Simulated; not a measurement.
# Hf (Im-3m): the volume at zero pressure

Where does the pressure of Hf (Im-3m) vanish? The run doesn't test whether this is the element's stable form.

This is Hf in the bcc structure; at room conditions it is hcp.

Computed with an electronic-structure code (DFT r²SCAN, scalar-relativistic, plane waves, PAW, unless a step's input says otherwise).

### Step 1. The starting structure

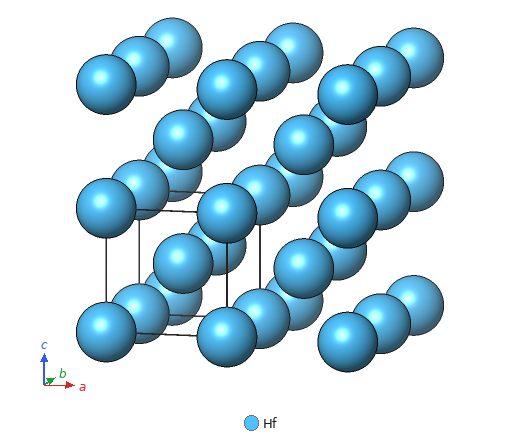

Start, viewed slightly off an axis; hafnium blue. 2×2×2 cells are drawn. Atoms on the faces are drawn again on the opposite ones. The cell drawn here is the conventional one.

Coordinates:

```cif
data_structure
_symmetry_space_group_name_H-M 'P 1'
_symmetry_Int_Tables_number 1
_cell_length_a 3.1264
_cell_length_b 3.1264
_cell_length_c 3.1264
_cell_angle_alpha 109.471
_cell_angle_beta 109.471
_cell_angle_gamma 109.471
_cell_volume 23.52
loop_
_atom_site_label
_atom_site_type_symbol
_atom_site_fract_x
_atom_site_fract_y
_atom_site_fract_z
_atom_site_occupancy
Hf1 Hf 0.00000 0.00000 0.00000 1
```

### Step 2. First run, at the start cell

File input.yaml:

```yaml
crystal:
  lattice:
    - [-1.805, 1.805, 1.805]
    - [1.805, -1.805, 1.805]
    - [1.805, 1.805, -1.805]
  atoms:
    - { symbol: Hf, position: [0.0, 0.0, 0.0] }
basis:
  ecutwfc: 420
  ecutrho_ratio: 4
kpoints:
  mp_grid: { grid: [8, 8, 8] }
hamiltonian:
  xc: pbe
scf:
  occupations: { method: gaussian, width: 0.05 }
output:
  forces: true
  stress: true
  eigenvalues: true
```

Started as:

```sh
$ dft run input.yaml --threads 1 --pin off --max-ram 2560MiB --backend cpu --events-out ev --progress --plain --runs-dir out
```

The log of the run (excerpt; [...] marks lines left out):

```text
Warning: RAYON_NUM_THREADS=1 ignored (pool sized by the plan → 1); use --threads N
[...]
Pseudopotentials: kind: paw
Pseudopotential: Hf, paw, valence charge 26, recommended cutoff 420 eV (normal), Hf.paw
Functional definition: PBE
[...]
Crystal: 1 atoms, lattice volume = 23.523 Å³
Basis set: ecut = 420 eV, 459 PW (Γ), exchange–correlation on 48×48×48 points (8 copies of the dense FFT grid, shifted against one another)
Bands: 17, of which v1, the nominal top of the filled ones, is band 13 counted from 1 (12 counted from 0)
Symmetry: 48 space group operations
Space group: Im-3m (ITA 229), of the structure as read, at distance tolerance 2.9e-5 Å
k-points: 29 of 512
[...]
SCF iter   1: F=—  HF=-15721.168858 eV  |F-HF|=—  |Δ(HF+E_count)|=         —  Δρ=2.29e-3  dr2=6.27e-4  ethr=1.77e-3  ⟨swp⟩=4.9  Hψ=2088  notcnv=0
[...]
SCF iter   6: F=-15721.168770 eV  HF=-15721.168770 eV  |F-HF|=9.12e-9  |Δ(HF+E_count)|=   9.66e-9  Δρ=7.39e-6  dr2=1.22e-8  ethr=3.85e-10  ⟨swp⟩=5.0  Hψ=1884  notcnv=0
[...]
SCF converged after 6 iterations
Free energy (F): -15721.168770 eV
[...]
E sigma→0 (E₀):  -15721.167318 eV
Entropy (-TS):   -0.002903 eV (-2.903 meV/atom)
Fermi energy:    18.481653 eV
[...]
--- Forces (eV/Å), atoms counted from 1 ---
  atom   1  Hf     0.00000000     0.00000000    -0.00000000
[...]
--- Stress (GPa, compression-positive) ---
       -5.337112       0.000000      -0.000000
       -0.000000      -5.337112       0.000000
        0.000000       0.000000      -5.337112
  P = ⅓ Tr σ = -5.3371 GPa (-53.371 kbar)
--- Band table (eV; the first three rows and the last of 29) ---
  k-point 0: bands = ["-43.1795", "-11.4929", "-11.4929", "-11.4929", "6.8504", "6.8504", "6.8504", "6.9128", "6.9128", "6.9128", "6.9379", "11.6323", "19.9825", "19.9825", "19.9825", "22.6221", "22.6221"]
[...]
```

Wall time 0.76 s (1 thread of Intel Xeon Platinum 8488C (Sapphire Rapids), shared host); peak memory 0.31 GiB.

Result: volume 23.523 Å³/atom, pressure -5.34 GPa, metallic.

### Step 3. Next volume, run 2

Changes to input.yaml since step 2:

```diff
@@ -2,5 +2,5 @@
   lattice:
-    - [-1.805, 1.805, 1.805]
-    - [1.805, -1.805, 1.805]
-    - [1.805, 1.805, -1.805]
+    - [-1.7833332075, 1.7833332075, 1.7833332075]
+    - [1.7833332075, -1.7833332075, 1.7833332075]
+    - [1.7833332075, 1.7833332075, -1.7833332075]
   atoms:
```

Started as:

```sh
$ dft run input.yaml --threads 1 --pin off --max-ram 2560MiB --backend cpu --events-out ev --progress --plain --runs-dir out
```

The log of the run (excerpt; [...] marks lines left out):

```text
Warning: RAYON_NUM_THREADS=1 ignored (pool sized by the plan → 1); use --threads N
[...]
[... 3 set-up lines as earlier in the session ...]
[...]
Crystal: 1 atoms, lattice volume = 22.686 Å³
Basis set: ecut = 420 eV, 429 PW (Γ), exchange–correlation on 48×48×48 points (8 copies of the dense FFT grid, shifted against one another)
Bands: 17, of which v1, the nominal top of the filled ones, is band 13 counted from 1 (12 counted from 0)
[... 1 set-up line as earlier in the session ...]
Space group: Im-3m (ITA 229), of the structure as read, at distance tolerance 2.8e-5 Å
k-points: 29 of 512
[...]
SCF iter   1: F=—  HF=-15721.188295 eV  |F-HF|=—  |Δ(HF+E_count)|=         —  Δρ=2.12e-3  dr2=4.21e-4  ethr=1.77e-3  ⟨swp⟩=5.0  Hψ=2111  notcnv=0
[...]
SCF iter   7: F=-15721.188079 eV  HF=-15721.188079 eV  |F-HF|=8.73e-9  |Δ(HF+E_count)|=   9.20e-9  Δρ=2.55e-6  dr2=6.68e-10  ethr=3.95e-11  ⟨swp⟩=4.1  Hψ=1675  notcnv=0
[...]
SCF converged after 7 iterations
Free energy (F): -15721.188079 eV
[...]
E sigma→0 (E₀):  -15721.186768 eV
Entropy (-TS):   -0.002621 eV (-2.621 meV/atom)
Fermi energy:    19.226648 eV
[...]
--- Forces (eV/Å), atoms counted from 1 ---
  atom   1  Hf     0.00000000     0.00000000    -0.00000000
[...]
--- Stress (GPa, compression-positive) ---
       -1.976597       0.000000       0.000000
       -0.000000      -1.976597       0.000000
       -0.000000      -0.000000      -1.976597
  P = ⅓ Tr σ = -1.9766 GPa (-19.766 kbar)
--- Band table (eV; the first three rows and the last of 29) ---
  k-point 0: bands = ["-42.3241", "-10.6083", "-10.6083", "-10.6083", "7.7101", "7.7101", "7.7101", "7.7805", "7.7805", "7.7805", "7.8076", "12.2769", "20.7696", "20.7696", "20.7696", "23.5109", "23.5109"]
[...]
```

It took 0.87 s on 1 thread of Intel Xeon Platinum 8488C (Sapphire Rapids), shared host; peak memory 0.31 GiB.

In short: volume 22.686 Å³/atom, pressure -1.98 GPa, no gap.

### Step 4. Next volume, run 3

Changes to input.yaml since step 3:

```diff
@@ -2,5 +2,5 @@
   lattice:
-    - [-1.7833332075, 1.7833332075, 1.7833332075]
-    - [1.7833332075, -1.7833332075, 1.7833332075]
-    - [1.7833332075, 1.7833332075, -1.7833332075]
+    - [-1.772168253, 1.772168253, 1.772168253]
+    - [1.772168253, -1.772168253, 1.772168253]
+    - [1.772168253, 1.772168253, -1.772168253]
   atoms:
```

Started as:

```sh
$ dft run input.yaml --threads 1 --pin off --max-ram 2560MiB --backend cpu --events-out ev --progress --plain --runs-dir out
```

The log of the run (excerpt; [...] marks lines left out):

```text
Warning: RAYON_NUM_THREADS=1 ignored (pool sized by the plan → 1); use --threads N
[...]
[... 3 set-up lines as earlier in the session ...]
[...]
Crystal: 1 atoms, lattice volume = 22.263 Å³
Basis set: ecut = 420 eV, 429 PW (Γ), exchange–correlation on 48×48×48 points (8 copies of the dense FFT grid, shifted against one another)
Bands: 17, of which v1, the nominal top of the filled ones, is band 13 counted from 1 (12 counted from 0)
[... 2 set-up lines as earlier in the session ...]
k-points: 29 of 512
[...]
SCF iter   1: F=—  HF=-15721.191014 eV  |F-HF|=—  |Δ(HF+E_count)|=         —  Δρ=2.13e-3  dr2=3.86e-4  ethr=1.77e-3  ⟨swp⟩=5.0  Hψ=2116  notcnv=0
[...]
SCF iter   6: F=-15721.190809 eV  HF=-15721.190809 eV  |F-HF|=7.59e-10  |Δ(HF+E_count)|=   4.81e-8  Δρ=1.35e-6  dr2=1.07e-10  ethr=8.00e-11  ⟨swp⟩=3.2  Hψ=1972  notcnv=0
[...]
SCF converged after 6 iterations
Free energy (F): -15721.190809 eV
[...]
E sigma→0 (E₀):  -15721.189637 eV
Entropy (-TS):   -0.002343 eV (-2.343 meV/atom)
Fermi energy:    19.626082 eV
[...]
--- Forces (eV/Å), atoms counted from 1 ---
  atom   1  Hf    -0.00000000    -0.00000000     0.00000000
[...]
--- Stress (GPa, compression-positive) ---
       -0.065187      -0.000000      -0.000000
       -0.000000      -0.065187      -0.000000
        0.000000       0.000000      -0.065187
  P = ⅓ Tr σ = -0.0652 GPa (-0.652 kbar)
--- Band table (eV; the first three rows and the last of 29) ---
  k-point 0: bands = ["-41.8709", "-10.1382", "-10.1382", "-10.1382", "8.1662", "8.1662", "8.1662", "8.2411", "8.2411", "8.2411", "8.2693", "12.6230", "21.1881", "21.1881", "21.1881", "23.9832", "23.9832"]
[...]
```

Wall time 0.79 s (1 thread of Intel Xeon Platinum 8488C (Sapphire Rapids), shared host); peak memory 0.31 GiB.

Read off: volume 22.263 Å³/atom, pressure -0.07 GPa, no gap.

### Step 5. Another level, run 4

Changes to input.yaml since step 4:

```diff
@@ -8,8 +8,8 @@
 basis:
-  ecutwfc: 420
+  ecutwfc: 500
   ecutrho_ratio: 4
 kpoints:
-  mp_grid: { grid: [8, 8, 8] }
+  mp_grid: { grid: [18, 18, 18] }
 hamiltonian:
-  xc: pbe
+  xc: r2scan
 scf:
```

Started as:

```sh
$ dft run input.yaml --threads 1 --pin off --max-ram 2560MiB --backend cpu --events-out ev --progress --plain --runs-dir out
```

The log of the run (excerpt; [...] marks lines left out):

```text
Warning: RAYON_NUM_THREADS=1 ignored (pool sized by the plan → 1); use --threads N
[...]
[... 1 set-up line as earlier in the session ...]
Pseudopotential: Hf, paw, valence charge 26, recommended cutoff 500 eV (meta_gga), Hf.paw
Functional definition: r2SCAN
[...]
Crystal: 1 atoms, lattice volume = 22.263 Å³
Basis set: ecut = 500 eV, 555 PW (Γ), exchange–correlation on 96×96×96 points (64 copies of the dense FFT grid, shifted against one another)
Bands: 17, of which v1, the nominal top of the filled ones, is band 13 counted from 1 (12 counted from 0)
[... 2 set-up lines as earlier in the session ...]
k-points: 195 of 5832
[...]
SCF iter   1: F=—  HF=-15732.850833 eV  |F-HF|=—  |Δ(HF+E_count)|=         —  Δρ=6.64e-3  dr2=5.48e-3  dr2_τ=1.57e-2  ethr=1.77e-3  ⟨swp⟩=4.6  Hψ=14083  notcnv=0
[...]
SCF iter   7: F=-15732.855606 eV  HF=-15732.855606 eV  |F-HF|=4.88e-9  |Δ(HF+E_count)|=   5.94e-8  Δρ=8.29e-6  dr2=1.14e-8  dr2_τ=7.60e-10  ethr=1.74e-10  ⟨swp⟩=5.1  Hψ=13278  notcnv=0
[...]
SCF converged after 7 iterations
Free energy (F): -15732.855606 eV
[...]
E sigma→0 (E₀):  -15732.854700 eV
Entropy (-TS):   -0.001812 eV (-1.812 meV/atom)
Fermi energy:    19.566702 eV
[...]
--- Forces (eV/Å), atoms counted from 1 ---
  atom   1  Hf     0.00000000     0.00000000     0.00000000
[...]
--- Stress (GPa, compression-positive) ---
       -0.549391      -0.000000       0.000000
       -0.000000      -0.549391       0.000000
        0.000000       0.000000      -0.549391
  P = ⅓ Tr σ = -0.5494 GPa (-5.494 kbar)
--- Band table (eV; the first three rows and the last of 195) ---
  k-point 0: bands = ["-43.7367", "-11.3340", "-11.3340", "-11.3340", "7.8393", "7.8393", "7.8393", "7.9190", "7.9190", "7.9190", "7.9472", "12.1710", "21.3196", "21.3196", "21.3196", "24.1656", "24.1656"]
[...]
```

It took 7 s on 1 thread of Intel Xeon Platinum 8488C (Sapphire Rapids), shared host; peak memory 0.46 GiB.

In short: volume 22.263 Å³/atom, pressure -0.55 GPa, no gap.

### Step 6. Volume adjusted, run 5

Changes to input.yaml since step 5:

```diff
@@ -2,5 +2,5 @@
   lattice:
-    - [-1.772168253, 1.772168253, 1.772168253]
-    - [1.772168253, -1.772168253, 1.772168253]
-    - [1.772168253, 1.772168253, -1.772168253]
+    - [-1.7698022045, 1.7698022045, 1.7698022045]
+    - [1.7698022045, -1.7698022045, 1.7698022045]
+    - [1.7698022045, 1.7698022045, -1.7698022045]
   atoms:
```

Started as:

```sh
$ dft run input.yaml --threads 1 --pin off --max-ram 2560MiB --backend cpu --events-out ev --progress --plain --runs-dir out
```

The log of the run (excerpt; [...] marks lines left out):

```text
Warning: RAYON_NUM_THREADS=1 ignored (pool sized by the plan → 1); use --threads N
[...]
[... 3 set-up lines as earlier in the session ...]
[...]
Crystal: 1 atoms, lattice volume = 22.173 Å³
Basis set: ecut = 500 eV, 555 PW (Γ), exchange–correlation on 96×96×96 points (64 copies of the dense FFT grid, shifted against one another)
Bands: 17, of which v1, the nominal top of the filled ones, is band 13 counted from 1 (12 counted from 0)
[... 2 set-up lines as earlier in the session ...]
k-points: 195 of 5832
[...]
SCF iter   1: F=—  HF=-15732.850712 eV  |F-HF|=—  |Δ(HF+E_count)|=         —  Δρ=6.63e-3  dr2=5.46e-3  dr2_τ=1.57e-2  ethr=1.77e-3  ⟨swp⟩=4.6  Hψ=14120  notcnv=0
[...]
SCF iter   7: F=-15732.855797 eV  HF=-15732.855797 eV  |F-HF|=6.05e-9  |Δ(HF+E_count)|=   2.93e-8  Δρ=9.24e-6  dr2=1.42e-8  dr2_τ=9.36e-10  ethr=3.49e-10  ⟨swp⟩=5.2  Hψ=13667  notcnv=0
[...]
SCF converged after 7 iterations
Free energy (F): -15732.855797 eV
[...]
E sigma→0 (E₀):  -15732.854889 eV
Entropy (-TS):   -0.001817 eV (-1.817 meV/atom)
Fermi energy:    19.653241 eV
[...]
--- Forces (eV/Å), atoms counted from 1 ---
  atom   1  Hf     0.00000000     0.00000000    -0.00000000
[...]
--- Stress (GPa, compression-positive) ---
       -0.136768      -0.000000       0.000000
       -0.000000      -0.136768       0.000000
       -0.000000      -0.000000      -0.136768
  P = ⅓ Tr σ = -0.1368 GPa (-1.368 kbar)
--- Band table (eV; the first three rows and the last of 195) ---
  k-point 0: bands = ["-43.6382", "-11.2319", "-11.2319", "-11.2319", "7.9383", "7.9383", "7.9383", "8.0189", "8.0189", "8.0189", "8.0475", "12.2455", "21.4100", "21.4100", "21.4100", "24.2671", "24.2671"]
[...]
```

Run time: 6.9 s. Hardware: 1 thread of Intel Xeon Platinum 8488C (Sapphire Rapids), shared host; peak memory 0.45 GiB.

In short: volume 22.173 Å³/atom, pressure -0.14 GPa, no gap.

### Step 7. The runs together

```csv
run,functional,volume (Å³/atom),pressure (GPa),energy from the first of its functional (meV/atom),k mesh
1,PBE,23.523,-5.34,0.0,8×8×8
2,PBE,22.686,-1.98,-19.5,8×8×8
3,PBE,22.263,-0.07,-22.3,8×8×8
4,r2SCAN,22.263,-0.55,0.0,18×18×18
5,r2SCAN,22.173,-0.14,-0.2,18×18×18
```

The functional changes along the chain: a cheaper one finds the volume first.

### Step 8. Summary of results

```
         quantity                                                                      value
           volume                                                             22.173 Å³/atom
         pressure                                                                  -0.14 GPa
conventional cell  a = 3.540 Å, b = 3.540 Å, c = 3.540 Å, α = 90.00°, β = 90.00°, γ = 90.00°
  gap on the mesh                                                               none (metal)
```

What this shows: The volume went from 23.52 to 22.17 Å³/atom (-5.7 %), where 0.14 GPa is left. Spin–orbit coupling is left out, though the cell holds Hf; in elements this heavy it can shift levels and gaps by tenths of an eV.
